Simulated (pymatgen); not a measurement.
# Neutron powder lines of Sr₃ZnIrO₆

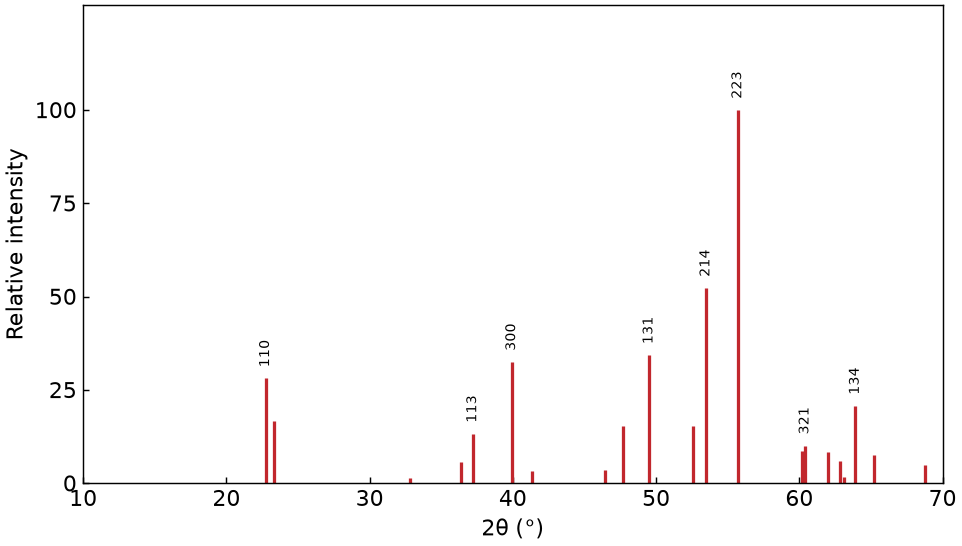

Sr₃ZnIrO₆ (space group R3̄c, No. 167), a = 9.686 Å and c = 11.420 Å (computed by DFT). The neutron powder pattern was calculated from the crystal structure from 10° to 70° for neutrons of 1.909 Å (kinematic theory, the nuclei alone scatter, B factors of 0.7 to 1.4 Å²). Lines under 1 % of the strongest are left out.

(223) dominates at 2θ = 55.70° (d = 2.043 Å). The next strongest, (214) at 53.48°, reaches 52 % of it. The first line, (110) at 22.73°, comes from the widest-spaced planes that reflect noticeably, 4.843 Å apart.

The nine strongest lines:

| 2θ (°) | d (Å) | hkl | planes | relative intensity |
| --- | --- | --- | --- | --- |
| 22.73 | 4.843 | 110 | 6 | 28 |
| 23.33 | 4.720 | 012 | 6 | 17 |
| 39.92 | 2.796 | 300 | 6 | 32 |
| 47.71 | 2.360 | 024 | 6 | 15 |
| 49.51 | 2.280 | 131 | 12 | 34 |
| 52.59 | 2.155 | 312 | 12 | 15 |
| 53.48 | 2.122 | 214 | 12 | 52 |
| 55.70 | 2.043 | 223 | 12 | 100 |
| 63.91 | 1.804 | 134 | 12 | 21 |

Cost of the run (pymatgen, neutron powder pattern, Sr3ZnIrO6): 1.2 s of wall time on 1 thread of Arm Neoverse V2, shared host.
